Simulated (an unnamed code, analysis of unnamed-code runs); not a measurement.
## A defect in a sheet: Br_S (site 1) in monolayer NbS2Br2

We look for the structure, spin, formation energy and gap states of neutral Br_S (site 1) in monolayer NbS2Br2. Model: a cell of 40 host atoms with 1 S taken out and 1 Br put in.

Main program and level: unnamed code; plane-wave PAW DFT, PBE, LDA and PBEsol; supercells relaxed in a periodic cell with vacuum, the primitive cell and the final single points with the Coulomb interaction cut along the normal.

## (1) Starting point

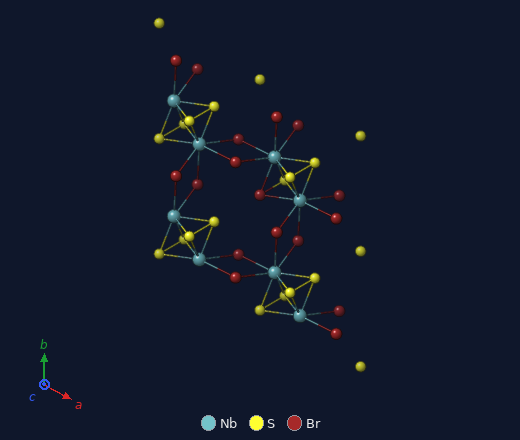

The starting structure, seen from above (niobium teal, sulfur yellow, bromine red). Bonds to atoms that aren't drawn are left out. Some periodic images of atoms are drawn too.

The cell holds 40 atoms: 8 Nb, 15 S and 17 Br. Its edges and angles: a = 13.269 Å, b = 13.269 Å, c = 35.000 Å, α = 90.0°, β = 90.0°, γ = 119.2°. It derives from NbS2Br2 (NbS2Br2 monolayer (from P-1)), repeated 2×2×1. Vacuum lies along c. Nearest the centre at fractional (0.427, 0.301, 0.475): Br5 at 0.00 Å, S26 at 2.03 Å, Nb31 at 2.49 Å, Nb22 at 2.49 Å, Br27 at 3.37 Å, Br8 at 3.37 Å, Br29 at 3.50 Å, Br10 at 3.50 Å.

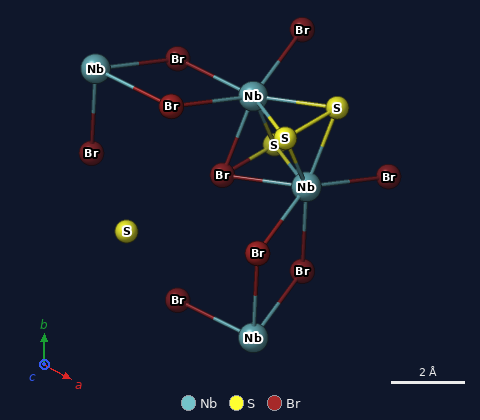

The atoms within 5 Å of the centre. Bonds to atoms that aren't drawn are left out.

Coordinates:

```xyz
40
Lattice="13.2692 0.0389 0.0000 -6.5131 11.5608 0.0000 0.0000 0.0000 35.0000" Properties=species:S:1:pos:R:3
Nb   -0.0023    0.0042   17.5000
Nb   -0.7672    4.3334   17.5000
S     2.1643    0.8595   18.3665
S    -1.9261    5.2083   19.5352
Br    3.7008    3.4976   16.6335
S    -2.1000    4.9098   15.4648
Br   -1.0405    2.0792   19.0477
Br    1.5499    4.4542   19.0478
Br    0.2710    2.2584   15.9523
Br    1.0587    5.6833   15.9522
Nb   -3.2589    5.7846   17.5000
Nb   -4.0238   10.1138   17.5000
S    -1.0923    6.6399   18.3665
S    -5.1826   10.9887   19.5352
S     0.4443    9.2780   16.6335
S    -5.3566   10.6902   15.4648
Br   -4.2971    7.8596   19.0477
Br   -1.7067   10.2346   19.0478
Br   -2.9855    8.0388   15.9523
Br   -2.1979   11.4637   15.9522
Nb    6.6323    0.0237   17.5000
Nb    5.8674    4.3529   17.5000
S     8.7989    0.8790   18.3665
S     4.7086    5.2277   19.5352
S    10.3355    3.5170   16.6335
S     4.5346    4.9292   15.4648
Br    5.5941    2.0987   19.0477
Br    8.1845    4.4736   19.0478
Br    6.9056    2.2779   15.9523
Br    7.6933    5.7028   15.9522
Nb    3.3758    5.8041   17.5000
Nb    2.6109   10.1333   17.5000
S     5.5424    6.6594   18.3665
S     1.4520   11.0081   19.5352
S     7.0789    9.2974   16.6335
S     1.2781   10.7096   15.4648
Br    2.3376    7.8791   19.0477
Br    4.9280   10.2540   19.0478
Br    3.6491    8.0582   15.9523
Br    4.4367   11.4832   15.9522
```

The cell's shortest repeat is 13.3 Å.

## (2) The perfect sheet

One layer is cut from the bulk crystal and relaxed, atoms and in-plane cell, with the Coulomb interaction cut along the normal so that the layer doesn't feel its images.

Input file cell/input.yaml:

```yaml
crystal:
  lattice:
    - [6.622945, 0.0, 0.0]
    - [-3.267765, 5.767036, 0.0]
    - [0.0, 0.0, 28.07475]
  atoms:
    - { symbol: Nb, position: [0.0, 0.0, 0.5000908] }
    - { symbol: Nb, position: [0.2519364, 0.7495533, 0.4999092] }
    - { symbol: S, position: [0.4007622, 0.1494203, 0.5311475] }
    - { symbol: S, position: [0.1559837, 0.9037747, 0.5725697] }
    - { symbol: S, position: [0.8511742, 0.600133, 0.4688525] }
    - { symbol: S, position: [0.0959527, 0.8457786, 0.4274303] }
    - { symbol: Br, position: [0.0161093, 0.3580472, 0.5550797] }
    - { symbol: Br, position: [0.608139, 0.7636996, 0.5550942] }
    - { symbol: Br, position: [0.235827, 0.391506, 0.4449203] }
    - { symbol: Br, position: [0.6437974, 0.9858537, 0.4449058] }
  periodic: [true, true, false]
basis:
  ecutwfc: 420
  xc_grid: 2
hamiltonian:
  xc: pbe
kpoints:
  mp_grid: { grid: [6, 6, 1] }
scf:
  occupations: { method: fermi_dirac, width: 0.02 }
  max_iter: 60
relax:
  f_tol: 0.005
  max_steps: 60
  cell: {}
output:
  forces: true
checkpoint:
  write: "../cell.run"
  compress: false
  write_wavefunctions: false
  write_every: 100000
```

The run is started by

```sh
> dft run input.yaml --threads 4 --pin off --max-ram 10362MiB --backend cpu --events-out ev --progress --plain --runs-dir out
```

Numbers of over 12 decimals in the logs are rounded to 6 here.

The program printed:

```text
[... repeated set-up lines and file paths are left out, and long positions are rounded to six places ...]
Warning: crystal.periodic: the lattice vector that does not repeat stood 0.000° off the slab's normal, 28.075 Å along it as the deck builds it. [...]
crystal.periodic: the lattice vector that does not repeat stood 0.000° off the slab's normal, 28.075 Å along it as the deck builds it. [...]
Engine: dft, aarch64-unknown-linux-gnu
Pseudopotentials: kind: paw
Pseudopotential: Nb, paw, valence charge 13, recommended cutoff 420 eV (normal), Nb.paw
Pseudopotential: S, paw, valence charge 6, recommended cutoff 420 eV (normal), S.paw
Pseudopotential: Br, paw, valence charge 7, recommended cutoff 420 eV (normal), Br.paw
Functional definition: PBE
  parameter kappa = 0.804
  parameter beta = 0.066725
  exchange = pbe_x(kappa = kappa, mu = beta*pi^2/3)
  correlation = pbe_c(beta = beta)
Crystal: 10 atoms, lattice volume = 1220.304 Å³
Basis set: ecut = 420 eV, 23787 PW (Γ), exchange–correlation on 90×90×432 points (8 copies of the dense FFT grid, shifted against one another)
Bands: 49, of which v1, the nominal top of the filled ones, is band 39 counted from 1 (38 counted from 0)
Symmetry: 2 space group operations
Space group: P-1 (ITA 2), of the structure as read, at distance tolerance 1.1e-4 Å
k-points: 20 of 36
Non-local potential: Nb, projectors of the file, l = 0: 3, l = 1: 2, l = 2: 2, l = 3: 1
Non-local potential: S, projectors of the file, l = 0: 2, l = 1: 2, l = 2: 2
Non-local potential: Br, projectors of the file, l = 0: 2, l = 1: 2, l = 2: 2
PAW form: soft (Blöchl's): semilocal exchange-correlation on the pseudo side does not see the compensation charge
PAW one-centre angular grid: Nb, 590 points (default); XC on 64 Gauss nodes
PAW one-centre angular grid: S, 110 points (default); XC on 64 Gauss nodes
PAW one-centre angular grid: Br, 110 points (default); XC on 64 Gauss nodes
Initial density: superposition of atomic densities (neutral atoms: chi_scale 0, normalization atom), corrected by the library's trained network
Initial wavefunctions: pseudopotential atomic-orbital guess
Functional: x = pbe(κ = 0.804, μ = 0.219515), c = pbe(β = 0.066725)
SCF iter   1: F=—  HF=-23854.229899 eV  |F-HF|=—  |Δ(HF+E_count)|=         —  Δρ=2.03e-3  dr2=3.27e-2  ethr=1.77e-3  ⟨swp⟩=14.1  Hψ=6619  notcnv=0
preconditioner: auto → Resta (q_TF=auto, 1.725 Å⁻¹)  ε∞=2.0  [insulator: Δε(μ)=1.602 eV  Ē_g=8.554 eV  σ=0.020 eV  W_gap=1.00  n_scr=94 (ndim 8)  ℏωp=8.4 eV  f_vac=0.773  D(μ)=0.00/eV (n_scr^D=0)  ε∞_Penn≈2.0  vacuum switching on, ρ_ref=5.3e-3 e/Å³]
SCF iter   2: F=—  HF=-23854.239820 eV  |F-HF|=—  |Δ(HF+E_count)|=   9.92e-3  Δρ=1.19e-3  dr2=2.12e-2  ethr=4.19e-5  ⟨swp⟩=3.9  Hψ=2552  notcnv=0  defer=53
[...]
basis re-selected at this cell: Δ(F+E_penalty+E_count) = -1.125e-4 eV, ΔP = -0.000 N/m vs the last step (what re-selecting the basis moved, of the pressure what is left beyond the Pulay correction that the steps carried, after the strain that the cell walked [...]
SCF converged after 6 iterations
Free energy (F): -23854.257883 eV
Harris-Foulkes:  -23854.257883 eV  (|F-HF|=7.65e-8)
Internal energy: -23854.257883 eV  (E = F + TS)
E sigma→0 (E₀):  -23854.257883 eV
Fermi energy:    -4.810360 eV
--- Per-component energies (eV) ---
  E_band       = -1391.981166
  E_kinetic    = 1743.979110
  E_local      = -95917.837358  (includes V_loc(G=0)·N_el)
  E_nonlocal   = 634.421163
  E_hartree    = 46806.699777
  E_xc         = -1794.452953
  E_vxc        = -1185.941167  (∫ρ·V_xc dr)
  E_paw        = -17533.922626  (= ΣΔE_a)
  E_vpaw       = -280.002939  (= ΣTr[D̂ρ^β])
  E_aug_tail   = 0.000019  (compensation charges beyond the density's cutoff)
  E_ewald      = 42206.854986
  E_smearing   = -0.000000  (= −TS)
  E_closure    = 0.000000  (closes the sum)
  Σ components = -23854.257883   (vs F -23854.257883, Δ=0.00e0)
--- Forces (eV/Å), atoms counted from 1 ---
  atom   1  Nb     0.00450220    -0.00249270    -0.00002780
  atom   2  Nb    -0.00450220     0.00249270     0.00002780
  atom   3  S     -0.00105513    -0.00179952     0.00092494
  atom   4  S     -0.00026739    -0.00031118    -0.00184121
  atom   5  S      0.00105513     0.00179952    -0.00092494
  atom   6  S      0.00026739     0.00031118     0.00184121
  atom   7  Br     0.00020942     0.00050945     0.00069477
  atom   8  Br     0.00033184     0.00040014     0.00068058
  atom   9  Br    -0.00020942    -0.00050945    -0.00069477
  atom  10  Br    -0.00033184    -0.00040014    -0.00068058
  max |Σ_I F_I| component: 5.42e-20 eV/Å
--- 2D stress c σ (N/m, compression-positive) ---
       -0.000569      -0.002283      -0.000000
       -0.002283      -0.002889      -0.000000
       -0.000000      -0.000000      -0.000000
  P = ½ c Tr σ = -0.0017 N/m
--- Relaxed structure (5 steps of the walk, 5 accepted, 1 SCFs on fresh bases) ---
  F+E_penalty+E_count = -23854.25788297 eV   max|allowed force component| = 4.502e-3 eV/Å   (the final SCF, on the basis selected at the relaxed cell)
  cell:  # Å, volume = 1227.3131 Å³
    - [6.634622, 0.019470, 0]
    - [-3.256573, 5.780397, 0]
    - [0, 0, 31.9495047403]
  atoms:
    - { symbol: Nb, position: [1.258264077613904e-5, 0.000728, 0.439362] }
    - { symbol: Nb, position: [0.251924, 0.748825, 0.439361] }
    - { symbol: S, position: [0.398544, 0.147356, 0.466482] }
    - { symbol: S, position: [0.151705, 0.900509, 0.503063] }
    - { symbol: S, position: [0.853393, 0.602198, 0.412240] }
    - { symbol: S, position: [0.100231, 0.849044, 0.375660] }
    - { symbol: Br, position: [0.019698, 0.359639, 0.487805] }
    - { symbol: Br, position: [0.610830, 0.768509, 0.487805] }
    - { symbol: Br, position: [0.232238, 0.389915, 0.390918] }
    - { symbol: Br, position: [0.641106, 0.981044, 0.390917] }
```

It took 2.2 min on 4 threads of Arm Neoverse V1, shared host; peak memory 2.3 GiB.

The in-plane vectors went from 6.623 and 6.628 Å, as in the bulk, to 6.635 and 6.635 Å; the layer is 4.07 Å thick between its outer atoms.

## (3) Does the sheet stay flat and symmetric?

The defect-free supercell is relaxed from atoms displaced by 0.08 Å at random. A buckling or a charge-density wave of the sheet itself would otherwise be counted to the defect.

Input file pristine.relax/input.yaml:

```yaml
crystal:
  lattice:
    - [13.2692435759, 0.0389390087, 0.0]
    - [-6.5131458994, 11.5607936632, 0.0]
    - [0.0, 0.0, 16.0]
  atoms:
    - { symbol: Nb, position: [6.2913e-06, 0.0003641137, 0.5000007313] }
    - { symbol: Nb, position: [0.1259618987, 0.3744125263, 0.4999992687] }
    - { symbol: S, position: [0.1992719122, 0.0736777535, 0.5541564894] }
    - { symbol: S, position: [0.0758526334, 0.4502545371, 0.627201872] }
[... 30 atom lines left out ...]
    - { symbol: S, position: [0.9266962778, 0.8010988865, 0.4458435106] }
    - { symbol: S, position: [0.5501155566, 0.9245221029, 0.372798128] }
    - { symbol: Br, position: [0.5098491785, 0.6798193238, 0.5967339676] }
    - { symbol: Br, position: [0.8054150417, 0.8842545026, 0.5967347283] }
    - { symbol: Br, position: [0.6161190115, 0.6949573162, 0.4032660324] }
    - { symbol: Br, position: [0.8205531483, 0.9905221374, 0.4032652717] }
basis:
  ecutwfc: 420
  xc_grid: 2
hamiltonian:
  xc: pbe
kpoints:
  mp_grid: { grid: [1, 1, 1] }
scf:
  occupations: { method: fermi_dirac, width: 0.01 }
  max_iter: 60
output:
  forces: true
relax:
  f_tol: 0.015
  max_steps: 100
  random_displacement: { amplitude: 0.08, seed: 5580 }
```

The program printed:

```text
[...]
Warning: crystal.lattice misses the space group found at crystal.symmetry.tolerance 1.0e-5 in a digit that the deck types, which is why this is a warning: making the lattice exact moves one of its numbers by a whole unit of that number's last typed decimal, [...]
[...]
Crystal: 40 atoms, lattice volume = 2458.506 Å³
Basis set: ecut = 420 eV, 48017 PW (Γ), exchange–correlation on 180×180×216 points (8 copies of the dense FFT grid, shifted against one another)
Bands: 196, of which v1, the nominal top of the filled ones, is band 156 counted from 1 (155 counted from 0)
Symmetry: 1 space group operations
k-points: 1
[...]
SCF iter   1: F=—  HF=-95415.758106 eV  |F-HF|=—  |Δ(HF+E_count)|=         —  Δρ=2.95e-3  dr2=1.54e-1  ethr=1.77e-3  ⟨swp⟩=8.0  Hψ=908  notcnv=0
[...]
- { symbol: S, position: [0.074149, 0.949166, 0.627431] }
    - { symbol: S, position: [0.426388, 0.801253, 0.445432] }
    - { symbol: S, position: [0.050691, 0.925486, 0.373204] }
    - { symbol: Br, position: [0.008519, 0.679662, 0.596684] }
    - { symbol: Br, position: [0.304735, 0.883511, 0.596765] }
    - { symbol: Br, position: [0.116163, 0.694958, 0.404047] }
    - { symbol: Br, position: [0.320049, 0.991051, 0.404077] }
    - { symbol: Nb, position: [0.499461, 0.000192, 0.500390] }
    - { symbol: Nb, position: [0.625230, 0.374305, 0.500372] }
[...]
- { symbol: Nb, position: [0.499412, 0.500212, 0.500298] }
    - { symbol: Nb, position: [0.625367, 0.874371, 0.500292] }
    - { symbol: S, position: [0.698281, 0.573214, 0.555361] }
    - { symbol: S, position: [0.574353, 0.949105, 0.627450] }
    - { symbol: S, position: [0.926440, 0.801335, 0.445295] }
    - { symbol: S, position: [0.550460, 0.925428, 0.373237] }
    - { symbol: Br, position: [0.508675, 0.679663, 0.596661] }
    - { symbol: Br, position: [0.804771, 0.883519, 0.596581] }
    - { symbol: Br, position: [0.616162, 0.694906, 0.403949] }
    - { symbol: Br, position: [0.820011, 0.990973, 0.403868] }
[key lines of the parts left out:]
SCF converged after 8 iterations
Free energy (F): -95417.196346 eV
Fermi energy:    -0.197966 eV
```

Run time: 53 s. Hardware: 4 threads; peak memory 1.9 GiB.

At the zone centre alone the symmetric supercell lies within 5 meV an atom of the primitive cell's dense mesh.

It ends 0.002 eV below the symmetric cell, so the symmetric sheet is kept as the host.

## (4) Band edges against the vacuum level

With the interaction cut along the normal, the potential far from the sheet is the zero of energy, so band edges and defect states of different cells share one scale, as long as a cell has no dipole along the normal.

Input file host/input.yaml:

```yaml
crystal:
  lattice:
    - [6.634621788, 0.0194695043, 0.0]
    - [-3.2565729497, 5.7803968316, 0.0]
    - [0.0, 0.0, 35.0]
  atoms:
    - { symbol: Nb, position: [1.25826e-05, 0.0007282274, 0.5000003343] }
    - { symbol: Nb, position: [0.2519237974, 0.7488250526, 0.4999996657] }
    - { symbol: S, position: [0.3985438243, 0.1473555071, 0.5247572523] }
    - { symbol: S, position: [0.1517052667, 0.9005090742, 0.5581494272] }
    - { symbol: S, position: [0.8533925557, 0.6021977729, 0.4752427477] }
    - { symbol: S, position: [0.1002311133, 0.8490442058, 0.4418505728] }
    - { symbol: Br, position: [0.0196983571, 0.3596386476, 0.5442212423] }
    - { symbol: Br, position: [0.6108300833, 0.7685090053, 0.5442215901] }
    - { symbol: Br, position: [0.2322380229, 0.3899146324, 0.4557787577] }
    - { symbol: Br, position: [0.6411062967, 0.9810442747, 0.4557784099] }
  periodic: [true, true, false]
basis:
  ecutwfc: 420
  xc_grid: 2
hamiltonian:
  xc: pbe
kpoints:
  mp_grid: { grid: [2, 2, 1] }
  band_path: { path: [VBM, CBM], npoints: 1 }
scf:
  occupations: { method: fixed }
  max_iter: 60
output:
  forces: true
  eigenvalues: true
  write_potential: true
  volumetric_format: npy
```

The program printed:

```text
[...]
Warning: the atoms were moved onto the symmetric positions of the space group found under crystal.symmetry.tolerance 1.0e-5 (fractional; [...]
[...]
Crystal: 10 atoms, lattice volume = 1344.495 Å³
Basis set: ecut = 420 eV, 26261 PW (Γ), exchange–correlation on 90×90×480 points (8 copies of the dense FFT grid, shifted against one another)
Bands: 49, of which v1, the nominal top of the filled ones, is band 39 counted from 1 (38 counted from 0)
Symmetry: 4 space group operations
[...]
k-points: 3 of 4
[...]
SCF iter   1: F=—  HF=-23854.282611 eV  |F-HF|=—  |Δ(HF+E_count)|=         —  Δρ=1.89e-3  dr2=2.65e-2  ethr=1.77e-3  ⟨swp⟩=6.7  Hψ=787  notcnv=0  defer=24
[...]
SCF iter   8: F=-23854.298489 eV  HF=-23854.298489 eV  |F-HF|=1.27e-7  |Δ(HF+E_count)|=   1.91e-7  Δρ=1.59e-6  dr2=2.84e-8  ethr=1.28e-10  ⟨swp⟩=26.3  Hψ=1725  notcnv=0
SCF 1 converged in 8 iterations: F = -23854.298489 eV  dr2 = 2.84e-8
[...]
NSCF: frozen V_eff on 13 k-points
[...]
WARN: The output density's exchange-correlation potential varies sharply where the density is thin. Do not read a vacuum level from v_tot or v_xc, or from such a field of the output density. [...]
SCF converged after 8 iterations
Free energy (F): -23854.298489 eV
[...]
Internal energy: -23854.298489 eV  (E = F + TS)
E sigma→0 (E₀):  -23854.298489 eV
Fermi energy:    -5.619402 eV
[...]
--- Forces (eV/Å), atoms counted from 1 ---
  atom   1  Nb     0.01729559    -0.01007352     0.00000000
  atom   2  Nb    -0.01729559     0.01007352     0.00000000
  atom   3  S      0.00266371     0.00457342     0.00960518
  atom   4  S     -0.00710210    -0.01219385    -0.02690083
  atom   5  S     -0.00266371    -0.00457342    -0.00960518
  atom   6  S      0.00710210     0.01219385     0.02690083
  atom   7  Br    -0.00778640     0.01464258    -0.01398438
  atom   8  Br     0.01657797     0.00045197    -0.01398438
  atom   9  Br     0.00778640    -0.01464258     0.01398438
  atom  10  Br    -0.01657797    -0.00045197     0.01398438
  max |Σ_I F_I| component: 3.47e-18 eV/Å
--- Band table (eV) ---
[...]
[... further k-points left out ...]
```

It took 31 s on 4 threads; peak memory 1.8 GiB.

The band edges were searched for over the zone, on the density of this mesh. The valence top lies 5.61 eV and the conduction bottom 4.04 eV below the vacuum level: a gap of 1.57 eV.

[end of part 1 of 3]

[Logs are printed without paths, hosts, clocks, repeated set-up lines and the standing remarks that a program may print on its own settings, such as how far it seeks lower states.]

[Hosts, paths, dates, database ids (printed as entryN), source tags and the programs' standing remarks are cut or masked in the printed files.]

[Maps of the electrostatic potential energy from the unnamed code leave out the sawtooth potential of an applied field or a dipole correction, so their vacuum need not be flat.]
